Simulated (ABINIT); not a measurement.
# FeS2 (Marcasite): G0W0 with ABINIT, start to end, part 2 of 3

Wanted: ground state, empty states, screening and self-energy for FeS2 (Marcasite).

ABINIT 10.8.3; PBE and many-body steps on it, plane waves. Known limits of the many-body steps: not at the basis limit; no spin polarisation; d states lean on the start; coarse k mesh.

So far. Step 2 (Ground state): The gap is indirect, with the least direct gap 0.29 eV higher.

The database entry behind the starting cell differs from later determinations by our own check (an axis about 0.6 % short against later determinations), so it need not match the best structure at ambient conditions.

## 3. Bands along the symmetry lines

Level of this step: DFT, PBE, plane waves, norm-conserving pseudopotentials (ABINIT).

Levels along a band path, at the cheap level, show where the edges lie and whether the meshes to come will hold them.

The input, run.abi:

```
acell 3*1.0 Angstrom
rprim 
  4.440000000000 0.000000000000 0.000000000000
  0.000000000000 5.390000000000 0.000000000000
  0.000000000000 0.000000000000 3.370000000000
ntypat 2
znucl 26 16
natom 6
typat 1 1 2 2 2 2
xred 
  0.000000000000 0.000000000000 0.000000000000
  0.500000000000 0.500000000000 0.500000000000
  0.203000000000 0.375000000000 0.000000000000
  0.297000000000 0.875000000000 0.500000000000
  0.797000000000 0.625000000000 0.000000000000
  0.703000000000 0.125000000000 0.500000000000
pp_dirpath "pseudos"
pseudos "Fe.upf, S.upf"
ecut 41
iscf -2
irdden 1
kptopt 0
nkpt 100
kpt 
  0.00000000 0.00000000 0.00000000
  0.06250000 0.00000000 0.00000000
  0.12500000 0.00000000 0.00000000
  0.18750000 0.00000000 0.00000000
  0.25000000 0.00000000 0.00000000
  0.31250000 0.00000000 0.00000000
  0.37500000 0.00000000 0.00000000
  0.43750000 0.00000000 0.00000000
  0.50000000 0.00000000 0.00000000
  0.50000000 0.06250000 0.00000000
  0.50000000 0.12500000 0.00000000
  0.50000000 0.18750000 0.00000000
  0.50000000 0.25000000 0.00000000
  0.50000000 0.31250000 0.00000000
  0.50000000 0.37500000 0.00000000
  0.50000000 0.43750000 0.00000000
  0.50000000 0.50000000 0.00000000
  0.43750000 0.50000000 0.00000000
  0.37500000 0.50000000 0.00000000
  0.31250000 0.50000000 0.00000000
  0.25000000 0.50000000 0.00000000
  0.18750000 0.50000000 0.00000000
  0.12500000 0.50000000 0.00000000
  0.06250000 0.50000000 0.00000000
  0.00000000 0.50000000 0.00000000
  0.00000000 0.43750000 0.00000000
  0.00000000 0.37500000 0.00000000
  0.00000000 0.31250000 0.00000000
  0.00000000 0.25000000 0.00000000
  0.00000000 0.18750000 0.00000000
  0.00000000 0.12500000 0.00000000
  0.00000000 0.06250000 0.00000000
  0.00000000 0.00000000 0.00000000
  0.00000000 0.00000000 0.06250000
  0.00000000 0.00000000 0.12500000
  0.00000000 0.00000000 0.18750000
  0.00000000 0.00000000 0.25000000
  0.00000000 0.00000000 0.31250000
  0.00000000 0.00000000 0.37500000
  0.00000000 0.00000000 0.43750000
  0.00000000 0.00000000 0.50000000
  0.06250000 0.00000000 0.50000000
  0.12500000 0.00000000 0.50000000
  0.18750000 0.00000000 0.50000000
  0.25000000 0.00000000 0.50000000
  0.31250000 0.00000000 0.50000000
  0.37500000 0.00000000 0.50000000
  0.43750000 0.00000000 0.50000000
  0.50000000 0.00000000 0.50000000
  0.50000000 0.06250000 0.50000000
  0.50000000 0.12500000 0.50000000
  0.50000000 0.18750000 0.50000000
  0.50000000 0.25000000 0.50000000
  0.50000000 0.31250000 0.50000000
  0.50000000 0.37500000 0.50000000
  0.50000000 0.43750000 0.50000000
  0.50000000 0.50000000 0.50000000
  0.43750000 0.50000000 0.50000000
  0.37500000 0.50000000 0.50000000
  0.31250000 0.50000000 0.50000000
  0.25000000 0.50000000 0.50000000
  0.18750000 0.50000000 0.50000000
  0.12500000 0.50000000 0.50000000
  0.06250000 0.50000000 0.50000000
  0.00000000 0.50000000 0.50000000
  0.00000000 0.43750000 0.50000000
  0.00000000 0.37500000 0.50000000
  0.00000000 0.31250000 0.50000000
  0.00000000 0.25000000 0.50000000
  0.00000000 0.18750000 0.50000000
  0.00000000 0.12500000 0.50000000
  0.00000000 0.06250000 0.50000000
  0.00000000 0.00000000 0.50000000
  0.50000000 0.00000000 0.00000000
  0.50000000 0.00000000 0.06250000
  0.50000000 0.00000000 0.12500000
  0.50000000 0.00000000 0.18750000
  0.50000000 0.00000000 0.25000000
  0.50000000 0.00000000 0.31250000
  0.50000000 0.00000000 0.37500000
  0.50000000 0.00000000 0.43750000
  0.50000000 0.00000000 0.50000000
  0.00000000 0.50000000 0.00000000
  0.00000000 0.50000000 0.06250000
  0.00000000 0.50000000 0.12500000
  0.00000000 0.50000000 0.18750000
  0.00000000 0.50000000 0.25000000
  0.00000000 0.50000000 0.31250000
  0.00000000 0.50000000 0.37500000
  0.00000000 0.50000000 0.43750000
  0.00000000 0.50000000 0.50000000
  0.50000000 0.50000000 0.00000000
  0.50000000 0.50000000 0.06250000
  0.50000000 0.50000000 0.12500000
  0.50000000 0.50000000 0.18750000
  0.50000000 0.50000000 0.25000000
  0.50000000 0.50000000 0.31250000
  0.50000000 0.50000000 0.37500000
  0.50000000 0.50000000 0.43750000
  0.50000000 0.50000000 0.50000000
istwfk *1
nband 35
nbdbuf 2
tolwfr 1e-08
nstep 40
prtwf 0
prtvol 0
indata_prefix "in"
outdata_prefix "out"
tmpdata_prefix "tmp"
```

On the command line:

```sh
OMP_NUM_THREADS=1 mpirun -n 8 abinit run.abi > log
```

Numbers of over 12 decimals in the logs are rounded to 6 here.

Log:

```text
.Version 10.8.3 of ABINIT. v10.8.2 released Aug 2026.

 Symmetries : space group Pn n m (# 58); Bravais oP (primitive ortho.)
[... echo of the input left out ...]
== DATASET  1 ==================================================================
-   mpi_nproc: 8, omp_nthreads: 1 (-1 if OMP is not activated)

--- !DatasetInfo
iteration_state: {dtset: 1, }
dimensions: {natom: 6, nkpt: 100, mband: 35, nsppol: 1, nspinor: 1, nspden: 1, mpw: 6856, }
cutoff_energies: {ecut:  41.0, pawecutdg:  -1.0, }
electrons: {nelect:   5.60000000E+01, charge:   0.00000000E+00, occopt:   1.00000000E+00, tsmear:   1.00000000E-02, }

 Real(R)+Recip(G) space primitive vectors, cartesian coordinates (Bohr,Bohr^-1):
 R(1)=  8.3903840  0.0000000  0.0000000  G(1)=  0.1191841  0.0000000  0.0000000
 R(2)=  0.0000000 10.1856238  0.0000000  G(2)=  0.0000000  0.0981776  0.0000000
 R(3)=  0.0000000  0.0000000  6.3683770  G(3)=  0.0000000  0.0000000  0.1570259
 Unit cell volume ucvol=  5.4424975E+02 bohr^3
 Angles (23,13,12)=  9.00000000E+01  9.00000000E+01  9.00000000E+01 degrees

 getcut: wavevector=  0.0000  0.0000  0.0000  ngfft=  50  60  40
         ecut(hartree)=     41.000   => boxcut(ratio)=   2.04365

--- Pseudopotential description ------------------------------------------------
- Fe Generated using ONCVPSP code by D. R. Hamann
- 26.00000  16.00000  171031                  znucl, zion, pspdat
12 -101130 2 -1 1426                          pspcod,pspxc,lmax,lloc,mmax
     nproj     2     2     2
  pspatm : epsatm=   15.00261711
         --- l  ekb(1:nproj) -->
             0   10.165788    1.464615
             1    1.604130   -0.486925
             2   -5.507915   -2.033348
 pspatm: atomic psp has been read  and splines computed

- S Generated using ONCVPSP code by D. R. Hamann
- 16.00000   6.00000  171031                  znucl, zion, pspdat
12 -101130 2 -1 1146                          pspcod,pspxc,lmax,lloc,mmax
     nproj     2     2     2
  pspatm : epsatm=    9.01821529
         --- l  ekb(1:nproj) -->
[...]
pspatm: atomic psp has been read  and splines computed

--------------------------------------------------------------------------------

================================================================================
 prteigrs : about to open file out_EIG
 Non-SCF case, kpt    1 (  0.00000  0.00000  0.00000), residuals and eigenvalues=
  7.98E-09  3.75E-09  2.67E-09  7.83E-09  2.52E-09  8.96E-09  7.31E-09  3.20E-09
  8.49E-09  3.34E-09  2.50E-09  7.34E-09  4.08E-09  4.47E-09  8.08E-09  3.84E-09
  5.58E-09  5.62E-09  4.11E-09  5.24E-09  4.31E-09  6.57E-09  4.96E-09  8.32E-09
[...]
-2.8374E+00 -2.8374E+00 -1.5950E+00 -1.5950E+00 -1.5903E+00 -1.5903E+00
 -1.5883E+00 -1.5883E+00 -2.7209E-01 -1.8360E-01 -1.1624E-01 -8.9352E-02
  6.3888E-02  1.1810E-01  1.4144E-01  1.6278E-01  1.9123E-01  1.9608E-01
[...]
4.2493E-01  4.2493E-01  4.3558E-01  4.3558E-01  5.9189E-01
 Non-SCF case, kpt  100 (  0.50000  0.50000  0.50000), residuals and eigenvalues=
[...]
2.1507E-01  2.1507E-01  2.4644E-01  2.4644E-01  2.9313E-01  2.9313E-01
  3.2379E-01  3.2379E-01  3.3485E-01  3.3485E-01  4.0451E-01  4.0451E-01
  4.2331E-01  4.2331E-01  4.3792E-01  4.3792E-01  5.8815E-01

--- !ResultsGS
iteration_state: {dtset: 1, }
comment   : Summary of ground state results
lattice_vectors:
- [  8.3903840,   0.0000000,   0.0000000, ]
- [  0.0000000,  10.1856238,   0.0000000, ]
- [  0.0000000,   0.0000000,   6.3683770, ]
lattice_lengths: [   8.39038,   10.18562,    6.36838, ]
lattice_angles: [ 90.000,  90.000,  90.000, ] # degrees, (23, 13, 12)
lattice_volume:   5.4424975E+02
convergence: {deltae:  0.000E+00, res2:  0.000E+00, residm:  9.991E-09, diffor:  0.000E+00, }
etotal    :  -2.94930504E+02
entropy   :   0.00000000E+00
fermie    :   3.46445869E-01
cartesian_stress_tensor: null
pressure_GPa: null
xred      :
- [  0.0000E+00,   0.0000E+00,   0.0000E+00, Fe]
- [  5.0000E-01,   5.0000E-01,   5.0000E-01, Fe]
- [  2.0300E-01,   3.7500E-01,   0.0000E+00,  S]
- [  2.9700E-01,   8.7500E-01,   5.0000E-01,  S]
- [  7.9700E-01,   6.2500E-01,   0.0000E+00,  S]
- [  7.0300E-01,   1.2500E-01,   5.0000E-01,  S]
cartesian_forces: null
force_length_stats: {min: null, max: null, mean: null, }

 Integrated electronic density in atomic spheres:
 ------------------------------------------------
 Atom  Sphere_radius  Integrated_density
[...]
================================================================================

 ----iterations are completed or convergence reached----

 Mean square residual over all n,k,spin=   53.046E-10; max=  99.909E-10
 reduced coordinates (array xred) for    6 atoms
[...]
cartesian coordinates (angstrom) at end:
    1      0.000000     0.000000     0.000000
    2      2.220000     2.695000     1.685000
    3      0.901320     2.021250     0.000000
    4      1.318680     4.716250     1.685000
    5      3.538680     3.368750     0.000000
    6      3.121320     0.673750     1.685000
 length scales=  1.889726125908  1.889726125908  1.889726125908 bohr
              =  1.000000000000  1.000000000000  1.000000000000 angstroms
 prteigrs : about to open file out_EIG
 Eigenvalues (hartree) for nkpt= 100  k points:
 kpt#   1, nband= 35, wtk=  1.00000, kpt=  0.0000  0.0000  0.0000 (reduced coord)
[...]
kpt#   2, nband= 35, wtk=  1.00000, kpt=  0.0625  0.0000  0.0000 (reduced coord)
[...]
kpt#   3, nband= 35, wtk=  1.00000, kpt=  0.1250  0.0000  0.0000 (reduced coord)
[...]
kpt#  99, nband= 35, wtk=  1.00000, kpt=  0.5000  0.5000  0.4375 (reduced coord)
[...]
0.43558    0.43558    0.59189
 kpt# 100, nband= 35, wtk=  1.00000, kpt=  0.5000  0.5000  0.5000 (reduced coord)
[...]
0.20577    0.20577    0.21507    0.21507    0.24644    0.24644    0.29313    0.29313
   0.32379    0.32379    0.33485    0.33485    0.40451    0.40451    0.42331    0.42331
   0.43792    0.43792    0.58815

== END DATASET(S) ==============================================================
================================================================================

 -outvars: echo values of variables after computation  --------
            nband          35
             nkpt         100
          spgroup          58
 [... the other variables as echoed above ...]

 Calculation completed.
```

The job ended after 65 s (8 MPI ranks of Intel Xeon 6975P-C (Granite Rapids), shared host; peak memory 0.99 GiB; 8.6 min of CPU time).

This step gave:

| Property | Result |
| --- | --- |
| gap | 0.7870 eV |
| k of the valence top | 0.4375, 0, 0 |
| k of the conduction bottom | 0, 0.5, 0.5 |
| least direct gap | 1.118 eV |

The gap is 0.787 eV, −0.050 eV from the run before at this level.

Electronic bands along the path, in eV, zero at the top of the highest filled band:

```tsv
point	band 25	band 26	band 27	band 28	band 29	band 30	band 31	band 32
Γ	-1.02	-0.84	-0.80	-0.55	1.11	1.37	2.63	3.03
X	-0.73	-0.73	-0.14	-0.14	1.73	1.73	1.81	1.81
S	-1.20	-1.20	-0.97	-0.97	1.33	1.33	1.92	1.92
Y	-0.89	-0.89	-0.36	-0.36	1.08	1.08	2.39	2.39
Γ	-1.02	-0.84	-0.80	-0.55	1.11	1.37	2.63	3.03
Z	-0.96	-0.96	-0.41	-0.41	1.42	1.42	1.63	1.63
U	-0.83	-0.83	-0.35	-0.35	1.46	1.46	1.82	1.82
R	-0.67	-0.67	-0.37	-0.37	1.53	1.53	2.04	2.04
T	-1.51	-1.51	-0.38	-0.38	0.79	0.79	2.17	2.17
Z	-0.96	-0.96	-0.41	-0.41	1.42	1.42	1.63	1.63
jump to X	-0.73	-0.73	-0.14	-0.14	1.73	1.73	1.81	1.81
U	-0.83	-0.83	-0.35	-0.35	1.46	1.46	1.82	1.82
jump to Y	-0.89	-0.89	-0.36	-0.36	1.08	1.08	2.39	2.39
T	-1.51	-1.51	-0.38	-0.38	0.79	0.79	2.17	2.17
jump to S	-1.20	-1.20	-0.97	-0.97	1.33	1.33	1.92	1.92
R	-0.67	-0.67	-0.37	-0.37	1.53	1.53	2.04	2.04
```

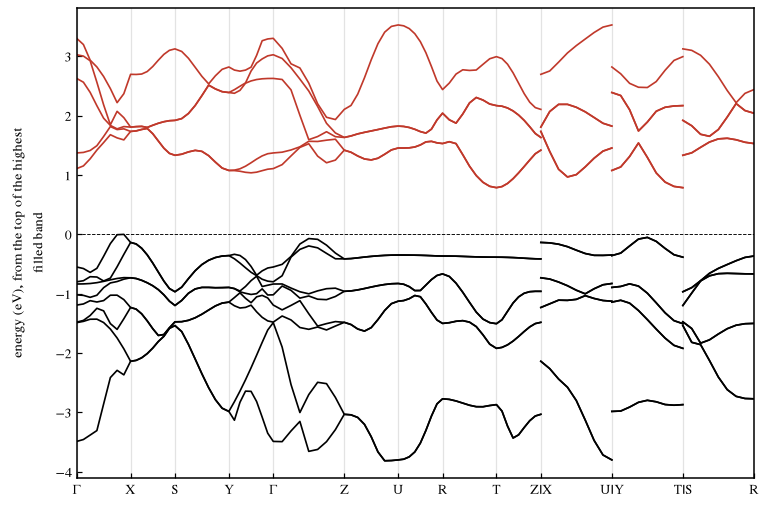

Electronic bands along the path; lines of filled and empty bands in two colours.

## 4. Empty states on the mesh, 4×2×4 mesh, 73 bands

The sums over transitions need many empty states on a uniform mesh; this step solves for them.

The input, run.abi:

```
acell 3*1.0 Angstrom
rprim 
  4.440000000000 0.000000000000 0.000000000000
  0.000000000000 5.390000000000 0.000000000000
  0.000000000000 0.000000000000 3.370000000000
ntypat 2
znucl 26 16
natom 6
typat 1 1 2 2 2 2
xred 
  0.000000000000 0.000000000000 0.000000000000
  0.500000000000 0.500000000000 0.500000000000
  0.203000000000 0.375000000000 0.000000000000
  0.297000000000 0.875000000000 0.500000000000
  0.797000000000 0.625000000000 0.000000000000
  0.703000000000 0.125000000000 0.500000000000
pp_dirpath "pseudos"
pseudos "Fe.upf, S.upf"
ecut 41
ngkpt 4 2 4
nshiftk 1
shiftk 0 0 0
kptopt 1
chksymbreak 0
iscf -2
irdden 1
istwfk *1
nband 73
nbdbuf 6
tolwfr 1e-09
nstep 60
prtvol 0
indata_prefix "in"
outdata_prefix "out"
tmpdata_prefix "tmp"
```

Log:

```text
.Version 10.8.3 of ABINIT. v10.8.2 released Aug 2026.

 Symmetries : space group Pn n m (# 58); Bravais oP (primitive ortho.)
[... echo of the input left out ...]
== DATASET  1 ==================================================================
-   mpi_nproc: 8, omp_nthreads: 1 (-1 if OMP is not activated)

--- !DatasetInfo
iteration_state: {dtset: 1, }
dimensions: {natom: 6, nkpt: 18, mband: 73, nsppol: 1, nspinor: 1, nspden: 1, mpw: 6852, }
cutoff_energies: {ecut:  41.0, pawecutdg:  -1.0, }
electrons: {nelect:   5.60000000E+01, charge:   0.00000000E+00, occopt:   1.00000000E+00, tsmear:   1.00000000E-02, }

 Real(R)+Recip(G) space primitive vectors, cartesian coordinates (Bohr,Bohr^-1):
 R(1)=  8.3903840  0.0000000  0.0000000  G(1)=  0.1191841  0.0000000  0.0000000
 R(2)=  0.0000000 10.1856238  0.0000000  G(2)=  0.0000000  0.0981776  0.0000000
 R(3)=  0.0000000  0.0000000  6.3683770  G(3)=  0.0000000  0.0000000  0.1570259
 Unit cell volume ucvol=  5.4424975E+02 bohr^3
 Angles (23,13,12)=  9.00000000E+01  9.00000000E+01  9.00000000E+01 degrees

 getcut: wavevector=  0.0000  0.0000  0.0000  ngfft=  50  60  40
         ecut(hartree)=     41.000   => boxcut(ratio)=   2.04365

--- Pseudopotential description ------------------------------------------------
- Fe Generated using ONCVPSP code by D. R. Hamann
- 26.00000  16.00000  171031                  znucl, zion, pspdat
12 -101130 2 -1 1426                          pspcod,pspxc,lmax,lloc,mmax
     nproj     2     2     2
  pspatm : epsatm=   15.00261711
         --- l  ekb(1:nproj) -->
             0   10.165788    1.464615
             1    1.604130   -0.486925
             2   -5.507915   -2.033348
 pspatm: atomic psp has been read  and splines computed

- S Generated using ONCVPSP code by D. R. Hamann
- 16.00000   6.00000  171031                  znucl, zion, pspdat
12 -101130 2 -1 1146                          pspcod,pspxc,lmax,lloc,mmax
     nproj     2     2     2
  pspatm : epsatm=    9.01821529
         --- l  ekb(1:nproj) -->
[...]
pspatm: atomic psp has been read  and splines computed

--------------------------------------------------------------------------------

================================================================================
 prteigrs : about to open file out_EIG
 Non-SCF case, kpt    1 (  0.00000  0.00000  0.00000), residuals and eigenvalues=
  5.20E-10  5.80E-10  2.88E-10  3.72E-10  3.23E-10  2.93E-10  3.52E-10  3.40E-10
  4.12E-10  4.21E-10  2.36E-10  7.03E-11  6.04E-10  5.14E-10  7.72E-10  3.64E-10
  2.31E-10  2.64E-10  3.93E-10  9.35E-10  3.57E-10  3.07E-10  2.96E-10  7.26E-10
[...]
5.78E-04
 -2.8374E+00 -2.8374E+00 -1.5950E+00 -1.5950E+00 -1.5903E+00 -1.5903E+00
 -1.5883E+00 -1.5883E+00 -2.7209E-01 -1.8360E-01 -1.1624E-01 -8.9352E-02
  6.3888E-02  1.1810E-01  1.4144E-01  1.6278E-01  1.9123E-01  1.9608E-01
[...]
1.1157E+00  1.1192E+00  1.1390E+00  1.1779E+00  1.2485E+00  1.2487E+00
  1.2704E+00  1.3018E+00  1.3039E+00  1.3874E+00  1.3907E+00  1.4363E+00
  1.4426E+00
 prteigrs : prtvol=0 or 1, do not print more k-points.

--- !ResultsGS
iteration_state: {dtset: 1, }
comment   : Summary of ground state results
lattice_vectors:
- [  8.3903840,   0.0000000,   0.0000000, ]
- [  0.0000000,  10.1856238,   0.0000000, ]
- [  0.0000000,   0.0000000,   6.3683770, ]
lattice_lengths: [   8.39038,   10.18562,    6.36838, ]
lattice_angles: [ 90.000,  90.000,  90.000, ] # degrees, (23, 13, 12)
lattice_volume:   5.4424975E+02
convergence: {deltae:  0.000E+00, res2:  0.000E+00, residm:  9.992E-10, diffor:  0.000E+00, }
etotal    :  -2.94930504E+02
entropy   :   0.00000000E+00
fermie    :   3.46445869E-01
cartesian_stress_tensor: null
pressure_GPa: null
xred      :
- [  0.0000E+00,   0.0000E+00,   0.0000E+00, Fe]
- [  5.0000E-01,   5.0000E-01,   5.0000E-01, Fe]
- [  2.0300E-01,   3.7500E-01,   0.0000E+00,  S]
- [  2.9700E-01,   8.7500E-01,   5.0000E-01,  S]
- [  7.9700E-01,   6.2500E-01,   0.0000E+00,  S]
- [  7.0300E-01,   1.2500E-01,   5.0000E-01,  S]
cartesian_forces: null
force_length_stats: {min: null, max: null, mean: null, }

 Integrated electronic density in atomic spheres:
 ------------------------------------------------
 Atom  Sphere_radius  Integrated_density
[...]
================================================================================

 ----iterations are completed or convergence reached----

 Mean square residual over all n,k,spin=   49.792E-11; max=  99.919E-11
 reduced coordinates (array xred) for    6 atoms
[...]
0.797000000000      0.625000000000      0.000000000000
       0.703000000000      0.125000000000      0.500000000000

 cartesian coordinates (angstrom) at end:
    1      0.000000     0.000000     0.000000
    2      2.220000     2.695000     1.685000
    3      0.901320     2.021250     0.000000
    4      1.318680     4.716250     1.685000
    5      3.538680     3.368750     0.000000
    6      3.121320     0.673750     1.685000
 length scales=  1.889726125908  1.889726125908  1.889726125908 bohr
              =  1.000000000000  1.000000000000  1.000000000000 angstroms
 prteigrs : about to open file out_EIG
 Eigenvalues (hartree) for nkpt=  18  k points:
 kpt#   1, nband= 73, wtk=  0.03125, kpt=  0.0000  0.0000  0.0000 (reduced coord)
[...]
1.02907    1.03544    1.06934    1.08802    1.11566    1.11919    1.13902    1.17791
   1.24848    1.24870    1.27035    1.30179    1.30387    1.38739    1.39069    1.43632
   1.44261
 prteigrs : prtvol=0 or 1, do not print more k-points.

== END DATASET(S) ==============================================================
================================================================================

 -outvars: echo values of variables after computation  --------
            nband          73
             nkpt          18
          spgroup          58
 [... the other variables as echoed above ...]

 Calculation completed.
```

Run time: 33 s. Hardware: 8 MPI ranks; peak memory 0.75 GiB.

This step gave:

* gap: 0.8286 eV
* k of the valence top: 0.25, 0, 0.25
* k of the conduction bottom: 0, 0.5, 0.5
* least direct gap: 1.171 eV
* k points computed: 18
* lowest point of the top converged band, above the valence top: 24.60 eV

On this mesh the gap is 0.829 eV.

[end of part 2 of 3]

[Paths, hosts, dates, memory and timing lines, banners, echoed tables and standing remarks are left out of the program output.]

[Logs are printed without paths, hosts, clocks, repeated set-up lines and the standing remarks that a program may print on its own settings, such as how far it seeks lower states.]

[Runs of the session that timed out or met a known fault of the program may be left out.]

[Hosts, paths, dates, database ids (printed as entryN), source tags and the programs' standing remarks are cut or masked in the printed files.]

[G0W0 gaps are taken among the corrected bands and points alone; a level outside them can change the order at an edge.]

[Where the unnamed code stands beside ABINIT at settings called matched, ABINIT's density can come from a denser mesh and the files from another edition; pairs whose starting gaps differed by over 0.03 eV were left out, so agreement reads better than it is.]
